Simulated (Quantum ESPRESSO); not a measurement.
# Angle-resolved view of the (100) face of bcc Be (8-atom slab), part 3 of 7

Aim: the bands that angle-resolved photoemission would see on the (100) face of bcc Be (8-atom slab), and the vacuum level.

Quantum ESPRESSO 7.5; DFT, PBEsol, plane waves, ultrasoft GBRV pseudopotentials, scalar-relativistic.

So far. Step 2 (The crystal that the slab is cut from): The run ends at a pressure of -1.94 GPa.

This is not the structure that Be takes at ambient pressure and room temperature (hexagonal, No. 194); it is a model or a phase of other conditions.

## Step 4: Self-consistent run

The self-consistent run comes first.

The input, scf.in:

```
&control
  calculation = 'scf'
  prefix = 'pes'
  outdir = './tmp'
  pseudo_dir = './pp'
  tprnfor = .true.
/
&system
  ibrav = 0
  nat = 8
  ntyp = 1
  ecutwfc = 40.0
  ecutrho = 200.0
  occupations = 'smearing'
  nbnd = 24
  smearing = 'fd'
  degauss = 0.00367
/
&electrons
  conv_thr = 4.8e-08
  mixing_beta = 0.3
  electron_maxstep = 120
  mixing_mode = 'local-TF'
/
ATOMIC_SPECIES
Be 9.0122 be_pbesol_v1.4.uspp.F.UPF
CELL_PARAMETERS angstrom
 2.506242000 0.000000000 0.000000000
 0.000000000 2.506242000 0.000000000
 0.000000000 0.000000000 21.771847040
ATOMIC_POSITIONS crystal
Be 1.000000000 1.000000000 0.699693630
Be 0.500000000 0.500000000 0.644725230
Be 1.000000000 1.000000000 0.586709830
Be 0.500000000 0.500000000 0.528778470
Be 1.000000000 1.000000000 0.471221530
Be 0.500000000 0.500000000 0.413290170
Be 1.000000000 1.000000000 0.355274770
Be 0.500000000 0.500000000 0.300306370
K_POINTS automatic
14 14 1 0 0 0
```

Command:

```bash
$ OMP_NUM_THREADS=1 mpirun -n 4 pw.x -nk 4 -in scf.in > scf.out
```

The program printed:

```text
[banner, memory and clock lines left out]
Program PWSCF v.7.5 starts

          URL

     Message from routine setup:
     using ibrav=0 with symmetry is DISCOURAGED, use correct ibrav instead

     G-vector sticks info

     bravais-lattice index     =            0
     lattice parameter (alat)  =       4.7361  a.u.
     unit-cell volume          =     922.8644 (a.u.)^3
     number of atoms/cell      =            8
     number of atomic types    =            1
     number of electrons       =        32.00
     number of Kohn-Sham states=           24
     kinetic-energy cutoff     =      40.0000  Ry
     charge density cutoff     =     200.0000  Ry
     scf convergence threshold =      4.8E-08
     mixing beta               =       0.3000
     number of iterations used =            8  local-TF  mixing
     Exchange-correlation= SLA  PW   PSX  PSC
                           (   1   4  10   8   0   0   0)

     celldm(1)=   4.736111  celldm(2)=   0.000000  celldm(3)=   0.000000
     celldm(4)=   0.000000  celldm(5)=   0.000000  celldm(6)=   0.000000

     crystal axes: (cart. coord. in units of alat)
               a(1) = (   1.000000   0.000000   0.000000 )
               a(2) = (   0.000000   1.000000   0.000000 )
               a(3) = (   0.000000   0.000000   8.687049 )

     reciprocal axes: (cart. coord. in units 2 pi/alat)
               b(1) = (  1.000000  0.000000  0.000000 )
               b(2) = (  0.000000  1.000000  0.000000 )
               b(3) = (  0.000000  0.000000  0.115114 )

     PseudoPot. # 1 for Be read from file:
     ./pp/be_pbesol_v1.4.uspp.F.UPF
     Pseudo is Ultrasoft, Zval =  4.0
     Generated by new atomic code, or converted to UPF format
     Using radial grid of  769 points,  6 beta functions with:
                l(1) =   0
                l(2) =   0
                l(3) =   0
                l(4) =   1
                l(5) =   1
                l(6) =   2
     Q(r) pseudized with 10 coefficients,  rinner =    1.000   1.000   1.000
                                                       1.000   1.000

     atomic species   valence    mass     pseudopotential
     Be                4.00     9.01220     Be( 1.00)

     16 Sym. Ops., with inversion, found ( 8 have fractional translation)

   Cartesian axes

     site n.     atom                  positions (alat units)
         1        Be     tau(   1) = (   1.0000000   1.0000000   6.0782728  )
         2        Be     tau(   2) = (   0.5000000   0.5000000   5.6007597  )
         3        Be     tau(   3) = (   1.0000000   1.0000000   5.0967770  )
         4        Be     tau(   4) = (   0.5000000   0.5000000   4.5935245  )
         5        Be     tau(   5) = (   1.0000000   1.0000000   4.0935245  )
         6        Be     tau(   6) = (   0.5000000   0.5000000   3.5902720  )
         7        Be     tau(   7) = (   1.0000000   1.0000000   3.0862893  )
         8        Be     tau(   8) = (   0.5000000   0.5000000   2.6087761  )

     number of k points=    36  Fermi-Dirac smearing, width (Ry)=  0.0037
                       cart. coord. in units 2pi/alat
        k(    1) = (   0.0000000   0.0000000   0.0000000), wk =   0.0102041
        k(    2) = (   0.0000000   0.0714286   0.0000000), wk =   0.0408163
        k(    3) = (   0.0000000   0.1428571   0.0000000), wk =   0.0408163
        k(    4) = (   0.0000000   0.2142857   0.0000000), wk =   0.0408163
        k(    5) = (   0.0000000   0.2857143   0.0000000), wk =   0.0408163
        k(    6) = (   0.0000000   0.3571429   0.0000000), wk =   0.0408163
        k(    7) = (   0.0000000   0.4285714   0.0000000), wk =   0.0408163
        k(    8) = (   0.0000000  -0.5000000   0.0000000), wk =   0.0204082
        k(    9) = (   0.0714286   0.0714286   0.0000000), wk =   0.0408163
        k(   10) = (   0.0714286   0.1428571   0.0000000), wk =   0.0816327
        k(   11) = (   0.0714286   0.2142857   0.0000000), wk =   0.0816327
        k(   12) = (   0.0714286   0.2857143   0.0000000), wk =   0.0816327
        k(   13) = (   0.0714286   0.3571429   0.0000000), wk =   0.0816327
        k(   14) = (   0.0714286   0.4285714   0.0000000), wk =   0.0816327
        k(   15) = (   0.0714286  -0.5000000   0.0000000), wk =   0.0408163
        k(   16) = (   0.1428571   0.1428571   0.0000000), wk =   0.0408163
[...]
k(   29) = (   0.2857143   0.4285714   0.0000000), wk =   0.0816327
        k(   30) = (   0.2857143  -0.5000000   0.0000000), wk =   0.0408163
        k(   31) = (   0.3571429   0.3571429   0.0000000), wk =   0.0408163
        k(   32) = (   0.3571429   0.4285714   0.0000000), wk =   0.0816327
        k(   33) = (   0.3571429  -0.5000000   0.0000000), wk =   0.0408163
        k(   34) = (   0.4285714   0.4285714   0.0000000), wk =   0.0408163
        k(   35) = (   0.4285714  -0.5000000   0.0000000), wk =   0.0408163
        k(   36) = (  -0.5000000  -0.5000000   0.0000000), wk =   0.0102041

     Dense  grid:    44109 G-vectors     FFT dimensions: (  24,  24, 192)

     Smooth grid:    31713 G-vectors     FFT dimensions: (  20,  20, 180)

     Initial potential from superposition of free atoms

     starting charge      31.9987, renormalised to      32.0000

     negative rho (up, down):  6.536E-05 0.000E+00
     Starting wfcs are   40 randomized atomic wfcs

     per-process dynamical memory:    51.1 Mb

     Self-consistent Calculation

     iteration #  1     ecut=    40.00 Ry     beta= 0.30
     Davidson diagonalization with overlap
     ethr =  1.00E-02,  avg # of iterations =  2.0

     negative rho (up, down):  4.382E-08 0.000E+00

     total energy              =    -224.72357508 Ry
     estimated scf accuracy    <       0.87911598 Ry

     iteration #  2     ecut=    40.00 Ry     beta= 0.30
     Davidson diagonalization with overlap
     ethr =  2.75E-03,  avg # of iterations =  1.0

     total energy              =    -224.56819487 Ry
     estimated scf accuracy    <       0.65071881 Ry

     iteration #  3     ecut=    40.00 Ry     beta= 0.30
     Davidson diagonalization with overlap
     ethr =  2.03E-03,  avg # of iterations =  2.2

     total energy              =    -224.63736359 Ry
     estimated scf accuracy    <       0.03987159 Ry

     iteration #  4     ecut=    40.00 Ry     beta= 0.30
     Davidson diagonalization with overlap
     ethr =  1.25E-04,  avg # of iterations =  4.1

     negative rho (up, down):  3.460E-06 0.000E+00

     total energy              =    -224.63084594 Ry
     estimated scf accuracy    <       0.03169587 Ry

     iteration #  5     ecut=    40.00 Ry     beta= 0.30
[...]
iteration #  7     ecut=    40.00 Ry     beta= 0.30
     Davidson diagonalization with overlap
     ethr =  4.56E-05,  avg # of iterations =  4.4

     negative rho (up, down):  1.079E-02 0.000E+00

     total energy              =    -224.62729028 Ry
     estimated scf accuracy    <       0.00690718 Ry

     iteration #  8     ecut=    40.00 Ry     beta= 0.30
     Davidson diagonalization with overlap
     ethr =  2.16E-05,  avg # of iterations =  6.0

     negative rho (up, down):  1.976E-03 0.000E+00

     total energy              =    -224.62730421 Ry
     estimated scf accuracy    <       0.00768657 Ry

     iteration #  9     ecut=    40.00 Ry     beta= 0.30
     Davidson diagonalization with overlap
     ethr =  2.16E-05,  avg # of iterations =  4.6

     negative rho (up, down):  5.947E-03 0.000E+00

     total energy              =    -224.62842908 Ry
     estimated scf accuracy    <       0.00391680 Ry

     iteration # 10     ecut=    40.00 Ry     beta= 0.30
     Davidson diagonalization with overlap
     ethr =  1.22E-05,  avg # of iterations =  3.7

     negative rho (up, down):  3.515E-04 0.000E+00

     total energy              =    -224.62873926 Ry
     estimated scf accuracy    <       0.00017493 Ry

     iteration # 11     ecut=    40.00 Ry     beta= 0.30
     Davidson diagonalization with overlap
     ethr =  5.47E-07,  avg # of iterations =  5.1

     negative rho (up, down):  3.513E-04 0.000E+00

     total energy              =    -224.62876298 Ry
     estimated scf accuracy    <       0.00001303 Ry

     iteration # 12     ecut=    40.00 Ry     beta= 0.30
     Davidson diagonalization with overlap
     ethr =  4.07E-08,  avg # of iterations =  1.8

     negative rho (up, down):  4.291E-05 0.000E+00

     total energy              =    -224.62877074 Ry
     estimated scf accuracy    <       0.00000130 Ry

     iteration # 13     ecut=    40.00 Ry     beta= 0.30
     Davidson diagonalization with overlap
     ethr =  4.05E-09,  avg # of iterations =  4.2

     negative rho (up, down):  4.744E-05 0.000E+00

     End of self-consistent calculation

          k = 0.0000 0.0000 0.0000 (  3951 PWs)   bands (ev):

   -97.7377 -97.7376 -97.0933 -97.0925 -97.0054 -96.9825 -96.7445 -96.7444
    -9.1052  -8.3523  -7.1197  -5.4362  -3.4684  -1.4427   0.6102   2.6853
     4.6861   5.8490   6.2255   7.1223   7.1223   7.8659   7.9678   7.9678

          k = 0.0000 0.0714 0.0000 (  3953 PWs)   bands (ev):

   -97.7376 -97.7375 -97.0930 -97.0924 -97.0051 -96.9827 -96.7444 -96.7444
    -9.0161  -8.2638  -7.0324  -5.3504  -3.3839  -1.3601   0.6881   2.7570
     4.7526   5.9602   6.0173   6.4812   7.1353   7.2359   7.9869   8.0798

          k = 0.0000 0.1429 0.0000 (  3943 PWs)   bands (ev):

   -97.7372 -97.7372 -97.0924 -97.0919 -97.0041 -96.9834 -96.7441 -96.7441
    -8.7485  -7.9982  -6.7711  -5.0948  -3.1356  -1.1258   0.8837   2.8372
     4.3730   4.6402   5.8324   6.3611   6.7570   6.8614   7.5762   8.3304

          k = 0.0000 0.2143 0.0000 (  3941 PWs)   bands (ev):

   -97.7368 -97.7367 -97.0915 -97.0912 -97.0026 -96.9845 -96.7438 -96.7437
    -8.3012  -7.5552  -6.3374  -4.6759  -2.7429  -0.7990   0.9635   1.8034
     3.5451   3.6882   5.3737   5.9418   6.8070   7.1761   7.3369   8.1414

          k = 0.0000 0.2857 0.0000 (  3920 PWs)   bands (ev):

   -97.7361 -97.7361 -97.0904 -97.0903 -97.0005 -96.9860 -96.7433 -96.7433
    -7.6724  -6.9342  -5.7347  -4.1091  -2.2577  -0.5807   0.0278   0.2363
     3.1239   3.2205   5.0675   5.3101   6.8217   7.4931   7.7770   8.2190

          k = 0.0000 0.3571 0.0000 (  3928 PWs)   bands (ev):

   -97.7357 -97.7356 -97.0896 -97.0895 -96.9981 -96.9881 -96.7430 -96.7429
[...]
k = 0.0000 0.4286 0.0000 (  3962 PWs)   bands (ev):

[...]
k = 0.0000-0.5000 0.0000 (  3986 PWs)   bands (ev):

[...]
k = 0.0714 0.0714 0.0000 (  3955 PWs)   bands (ev):

[...]
k = 0.0714 0.1429 0.0000 (  3945 PWs)   bands (ev):

[...]
k = 0.0714 0.2143 0.0000 (  3919 PWs)   bands (ev):

[...]
k = 0.0714 0.2857 0.0000 (  3927 PWs)   bands (ev):

[...]
k = 0.0714 0.3571 0.0000 (  3940 PWs)   bands (ev):

[...]
k = 0.0714 0.4286 0.0000 (  3959 PWs)   bands (ev):

[...]
k = 0.0714-0.5000 0.0000 (  3968 PWs)   bands (ev):

[...]
k = 0.1429 0.1429 0.0000 (  3935 PWs)   bands (ev):

[...]
k = 0.1429 0.2143 0.0000 (  3935 PWs)   bands (ev):

[...]
k = 0.1429 0.2857 0.0000 (  3943 PWs)   bands (ev):

[...]
k = 0.1429-0.5000 0.0000 (  3956 PWs)   bands (ev):

[...]
k = 0.2143 0.3571 0.0000 (  3939 PWs)   bands (ev):

[...]
k = 0.2143 0.4286 0.0000 (  3939 PWs)   bands (ev):

[...]
k = 0.2143-0.5000 0.0000 (  3944 PWs)   bands (ev):

[...]
k = 0.2857 0.2857 0.0000 (  3933 PWs)   bands (ev):

[...]
k = 0.2857 0.3571 0.0000 (  3951 PWs)   bands (ev):

[...]
k = 0.2857 0.4286 0.0000 (  3956 PWs)   bands (ev):

[...]
k = 0.2857-0.5000 0.0000 (  3944 PWs)   bands (ev):

[...]
k = 0.3571 0.3571 0.0000 (  3955 PWs)   bands (ev):

[...]
k = 0.3571 0.4286 0.0000 (  3952 PWs)   bands (ev):

[...]
k = 0.3571-0.5000 0.0000 (  3952 PWs)   bands (ev):

[...]
k = 0.4286 0.4286 0.0000 (  3944 PWs)   bands (ev):

[...]
-3.0251  -2.2118  -1.8186  -0.9225  -0.9156   0.5459   0.7877   2.4420
     2.6240   3.2175   3.5583   3.5689   4.7229   5.0492   5.2282   5.6901

          k = 0.4286-0.5000 0.0000 (  3950 PWs)   bands (ev):

   -97.7335 -97.7335 -97.0869 -97.0869 -96.9910 -96.9910 -96.7407 -96.7407
    -2.2834  -2.2834  -1.4212  -1.4212  -0.0362  -0.0362   1.7830   1.7830
     3.6564   3.6564   3.7350   3.7350   3.7629   3.7629   5.0274   5.0274

          k =-0.5000-0.5000 0.0000 (  3932 PWs)   bands (ev):

   -97.7333 -97.7333 -97.0867 -97.0867 -96.9909 -96.9909 -96.7405 -96.7405
    -2.0532  -2.0532  -1.1565  -1.1565   0.3128   0.3128   2.3922   2.3922
     3.2441   3.2441   3.3290   3.3290   3.4209   3.4209   4.9983   4.9983

     the Fermi energy is     2.6540 ev

!    total energy              =    -224.62877124 Ry
     estimated scf accuracy    <       0.00000004 Ry
     smearing contrib. (-TS)   =      -0.00056709 Ry
     internal energy E=F+TS    =    -224.62820415 Ry

     The total energy is F=E-TS. E is the sum of the following terms:
     one-electron contribution =   -1274.75284638 Ry
     hartree contribution      =     604.30040001 Ry
     xc contribution           =     -39.50836517 Ry
     ewald contribution        =     485.33260738 Ry

     convergence has been achieved in  13 iterations

     Forces acting on atoms (cartesian axes, Ry/au):

     atom    1 type  1   force =     0.00000000    0.00000000   -0.00291300
     atom    2 type  1   force =     0.00000000    0.00000000   -0.00274194
     atom    3 type  1   force =     0.00000000    0.00000000   -0.00101868
     atom    4 type  1   force =     0.00000000    0.00000000    0.00185010
     atom    5 type  1   force =     0.00000000    0.00000000   -0.00185010
     atom    6 type  1   force =     0.00000000    0.00000000    0.00101868
     atom    7 type  1   force =     0.00000000    0.00000000    0.00274194
     atom    8 type  1   force =     0.00000000    0.00000000    0.00291300

     Total force =     0.006398     Total SCF correction =     0.000213

     XML data file, charge density, pseudopotentials, collected wavefunctions

                                        0.00s GPU  (     561 calls)
```

The job ended after 13 s (4 MPI ranks of Intel Xeon 6975P-C (Granite Rapids), shared host; 50 s of CPU time).

Numbers from this step:

```yaml
free_energy: -3056.2301 eV
fermi_energy: 2.654 eV
```

## Step 5: Planar potential and vacuum level

pp.x writes the bare plus Hartree potential and average.x takes its planar mean, whose flat part in the vacuum is the vacuum level.

The input, pp.in:

```
&inputpp
  prefix = 'pes'
  outdir = './tmp'
  filplot = 'v.dat'
  plot_num = 11
/
```

The input, average.in:

```
1
v.dat
1.0
400
3
3.779
```

Command:

```bash
$ OMP_NUM_THREADS=1 pp.x -in pp.in > pp.out
$ OMP_NUM_THREADS=1 average.x < average.in > average.out
```

The program printed:

```text
[banner, memory and clock lines left out]
Program POST-PROC v.7.5 starts

          URL

     ./tmp/pes.save/

     IMPORTANT: XC functional enforced from input :
     Exchange-correlation= PBESOL
                           (   1   4  10   8   0   0   0)
     Any further DFT definition will be discarded
     Please, verify this is what you really want

     G-vector sticks info

     negative rho (up, down):  4.744E-05 0.000E+00

     Calling punch_plot, plot_num =  11
     Writing data to file  v.dat
     Message from routine chdens:
     namelist plot not found or invalid, exiting
```

Elapsed: 2.5 s, on 1 MPI rank.

This step gave:

```
work function, upper face : 3.333 eV
work function, lower face : 3.333 eV
```

The planar mean, electrostatic potential oscillates, so the rows of the table below give means over windows of 1.25 Å about each position, cut where the curve ends. Its maxima inside the range that stand out by 2 % of the span (Å: eV): 7.1: -6.28, 8.4: -5.77, 9.6: -5.77, 10.9: -5.86, 12.1: -5.77, 13.4: -5.77, 14.6: -6.28. Its minima: 6.8: -6.98, 7.5: -6.93, 8.8: -6.95, 10.5: -6.94, 11.3: -6.94, 13.0: -6.95, 14.3: -6.93, 15.0: -6.98.

From the Fermi level. Planar mean, electrostatic potential against z; means over each step:

| z (Å) | planar mean, electrostatic potential (eV) |
| --- | --- |
| 0.62 | 3.33 |
| 1.88 | 3.33 |
| 3.12 | 3.32 |
| 4.38 | 3.11 |
| 5.62 | -0.487 |
| 6.88 | -6.59 |
| 8.12 | -6.52 |
| 9.38 | -6.56 |
| 10.62 | -6.60 |
| 11.88 | -6.56 |
| 13.12 | -6.56 |
| 14.38 | -6.70 |
| 15.62 | -4.01 |
| 16.88 | 2.55 |
| 18.12 | 3.29 |
| 19.38 | 3.33 |
| 20.62 | 3.33 |

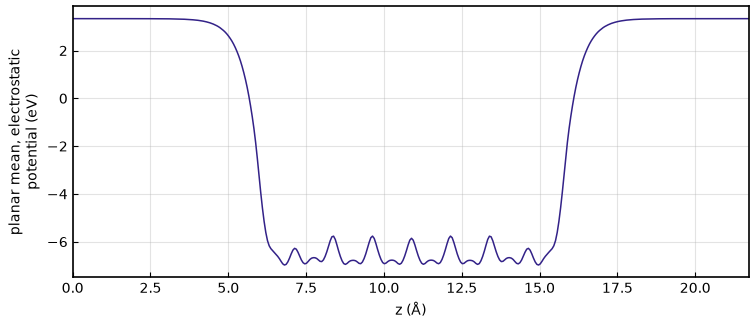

Planar mean, electrostatic potential against z.

(Continued in part 4 of 7.)

[Logs are printed without paths, hosts, clocks, repeated set-up lines and the standing remarks that a program may print on its own settings, such as how far it seeks lower states.]

[Hosts, paths, dates, database ids (printed as entryN), source tags and the programs' standing remarks are cut or masked in the printed files.]

[Maps of the electrostatic potential energy from the unnamed code leave out the sawtooth potential of an applied field or a dipole correction, so their vacuum need not be flat; work functions include it.]
